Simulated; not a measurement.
# C₃H₉ClSi: single points with varied inputs, part 2 of 2

Gaussian basis; the settings change from run to run. The steps go on from the part before.

## 9. PBE0/def2-SVPD

Options: coordinates scaled by 0.92, D3(BJ) dispersion.

in.yaml reads:

```yaml
crystal:
  periodic: [false, false, false]
  atoms:
    - {symbol: C, position_ang: [-1.004396, 1.559292, 0.459640]}
    - {symbol: C, position_ang: [0.049844, 0.643813, 0.420285]}
    - {symbol: C, position_ang: [-0.200338, -0.484699, -0.363927]}
    - {symbol: Si, position_ang: [1.078267, -1.661729, -0.339090]}
    - {symbol: Cl, position_ang: [-0.419592, -0.070018, -1.956074]}
    - {symbol: H, position_ang: [-0.777740, 2.340212, 1.049439]}
    - {symbol: H, position_ang: [-1.840201, 1.131523, 0.820643]}
    - {symbol: H, position_ang: [-1.209380, 1.911574, -0.457922]}
    - {symbol: H, position_ang: [0.249171, 0.315555, 1.353790]}
    - {symbol: H, position_ang: [0.889104, 1.093345, 0.091773]}
    - {symbol: H, position_ang: [-1.066699, -0.913498, -0.084991]}
    - {symbol: H, position_ang: [1.274827, -2.077174, 0.952221]}
    - {symbol: H, position_ang: [2.223166, -1.081552, -0.805494]}
    - {symbol: H, position_ang: [0.741914, -2.733508, -1.113705]}
basis:
  gaussian: {orbitals: def2-SVPD}
hamiltonian: {xc: {name: PBE0}, dispersion: d3bj}
output: {forces: true}
```

Started as:

```bash
$ dft run in.yaml --threads 4 --pin off --events-out ev --progress --plain --max-ram 10444MiB
```

Log, cut to the lines that bear on the results:

```text
Functional definition: PBE0
  name "PBE0"
  cite "Adamo & Barone, J. Chem. Phys. 110, 6158 (1999) doi:10.1063/1.478522"
  cite "Perdew, Burke & Ernzerhof, Phys. Rev. Lett. 77, 3865 (1996) doi:10.1103/PhysRevLett.77.3865"
  parent pbe
[...]
1614 factors; their error is unknown
[...]
mean field -23635.49819285 eV, -868.5885378711 hartree, gradient 2.5e-5 eV, S^2 0.000000; 0 other end points of the search recorded, 0 dependent functions left out
[...]
reference -23635.49823279 eV, -868.5885393389 hartree; 29, 29 occupied and 154, 154 virtual orbitals, 1614 factors
Total energy: -23635.82462530 eV, -868.6005340425 hartree
Atom 0 at    -1.004396     1.559292     0.459640 Å, force    -0.361166     0.608354     0.243781 eV/Å
Atom 1 at     0.049844     0.643813     0.420285 Å, force     0.314078     0.186659     0.638006 eV/Å
[...]
Atom 4 at    -0.419592    -0.070018    -1.956074 Å, force    -0.729130     1.077470    -4.716076 eV/Å
Atom 5 at    -0.777740     2.340212     1.049439 Å, force     0.792386     3.309856     2.405423 eV/Å
Atom 6 at    -1.840201     1.131523     0.820643 Å, force    -3.513498    -1.668736     1.481172 eV/Å
Atom 7 at    -1.209380     1.911574    -0.457922 Å, force    -0.955674     1.566826    -3.759212 eV/Å
Atom 8 at     0.249171     0.315555     1.353790 Å, force     0.939109    -1.194822     3.814781 eV/Å
Atom 9 at     0.889104     1.093345     0.091773 Å, force     3.546394     1.853502    -1.227308 eV/Å
Atom 10 at    -1.066699    -0.913498    -0.084991 Å, force    -3.540093    -1.913144     1.381936 eV/Å
Atom 11 at     1.274827    -2.077174     0.952221 Å, force     0.490107    -0.963708     2.870724 eV/Å
Atom 12 at     2.223166    -1.081552    -0.805494 Å, force     2.602412     1.310361    -1.051362 eV/Å
Atom 13 at     0.741914    -2.733508    -1.113705 Å, force    -0.718531    -2.469844    -1.754770 eV/Å
Dipole moment:    -0.045790     0.047313     0.350645 e Å
```

It took 3 s on 4 threads of Arm Neoverse V2, shared host; peak memory 0.54 GiB.

Largest force 4.892 eV/Å, dipole 1.71 D.

## 10. RPA/6-31++G**

Options: multiplicity 3.

in.yaml reads:

```yaml
crystal:
  periodic: [false, false, false]
  atoms:
    - {symbol: C, position_ang: [-1.091734, 1.694883, 0.499609]}
    - {symbol: C, position_ang: [0.054178, 0.699796, 0.456831]}
    - {symbol: C, position_ang: [-0.217759, -0.526846, -0.395573]}
    - {symbol: Si, position_ang: [1.172030, -1.806227, -0.368576]}
    - {symbol: Cl, position_ang: [-0.456078, -0.076107, -2.126167]}
    - {symbol: H, position_ang: [-0.845369, 2.543708, 1.140695]}
    - {symbol: H, position_ang: [-2.000218, 1.229916, 0.892003]}
    - {symbol: H, position_ang: [-1.314544, 2.077798, -0.497742]}
    - {symbol: H, position_ang: [0.270838, 0.342995, 1.471510]}
    - {symbol: H, position_ang: [0.966418, 1.188418, 0.099753]}
    - {symbol: H, position_ang: [-1.159456, -0.992933, -0.092381]}
    - {symbol: H, position_ang: [1.385681, -2.257798, 1.035023]}
    - {symbol: H, position_ang: [2.416485, -1.175600, -0.875537]}
    - {symbol: H, position_ang: [0.806428, -2.971204, -1.210549]}
basis:
  gaussian: {orbitals: "6-31++G**"}
magnetization: {spin_polarized: true, initial_magnetization: 2}
hamiltonian: {xc: {name: HF}}
correlation: {method: rpa}
```

Same command.

Log, cut to the lines that bear on the results:

```text
Functional definition: HF
  name "HF"
  cite "Fock, Z. Phys. 61, 126 (1930) doi:10.1007/BF01340294"
  parent pbe
[...]
1405 factors; integrals over basis functions are off by at most 1.4e-3 eV
[...]
mean field -23592.72724775 eV, -867.0167346298 hartree, gradient 2.4e-6 eV, S^2 2.019179; 9 other end points of the search recorded, 0 dependent functions left out
13 core orbitals not correlated: weight in the atoms' cores, before any rotation towards them, 1.000 or more for the frozen orbitals, at most 0.000 for the correlated occupied ones
reference -23592.72724775 eV, -867.0167346298 hartree; 17, 15 occupied and 127, 129 virtual orbitals, 1405 factors
Total energy: -23614.97716941 eV, -867.8344041695 hartree
```

Run time: 10 s. Hardware: 4 threads of Arm Neoverse V2, shared host; peak memory 0.56 GiB.

⟨S²⟩ 2.019.

## 11. The runs in one table

| level | charge | multiplicity | geometry | functions | energy (eV) | time |
| --- | --- | --- | --- | --- | --- | --- |
| RPBE/aug-cc-pVTZ | 0 | 1 | relaxed | 445 | -23658.395 | 8 s |
| B3LYP5/def2-SVPD | 0 | 1 | scaled | 183 | -23641.970 | 6 s |
| B97M-V/aug-pcseg-2 | 0 | 1 | shaken | 445 | -23653.022 | 30 s |
| B2GP-PLYP/def2-SVPD | 0 | 1 | relaxed | 183 | -23635.332 | 11 s |
| SPW92/def2-mTZVP | 0 | 1 | relaxed | 128 | -23555.870 | 1.1 s |
| B97M-V/aug-cc-pVDZ | 0 | 3 | shaken | 204 | -23647.242 | 2.3 min |
| r2SCAN0/6-31G | 0 | 3 | shaken | 71 | -23636.511 | 8 s |
| PBE0/def2-SVPD | 0 | 1 | scaled | 183 | -23635.825 | 3 s |
| RPA/6-31++G** | 0 | 3 | relaxed | 157 | -23614.977 | 10 s |

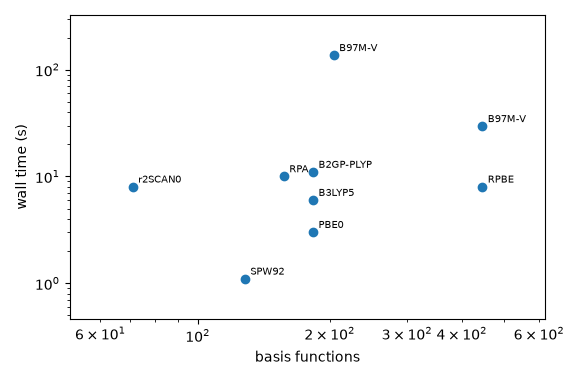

Wall time against the number of basis functions (shared host).

## 12. Results

What follows sums up all 2 parts.

| quantity | value |
| --- | --- |
| runs | 9 |
| quickest | SPW92/def2-mTZVP, 1.1 s |
| slowest | B97M-V/aug-cc-pVDZ, 2.3 min |
| spread of total energies, same state and geometry | 102.5 eV |
| dipole, same state and geometry | 1.81 to 1.90 D |

What this shows: B97M-V/aug-cc-pVDZ took 124 times as long as SPW92/def2-mTZVP. The jobs differ in tasks and options as well as level. The totals spread over 103 eV; they can't be compared across methods or bases. At the PBE0-D4/def2-TZVP geometry and in the same state, the sound runs without point charges leave forces up to 0.79 eV/Å (RPBE/aug-cc-pVTZ), against 7.6 eV/Å where the atoms were moved.
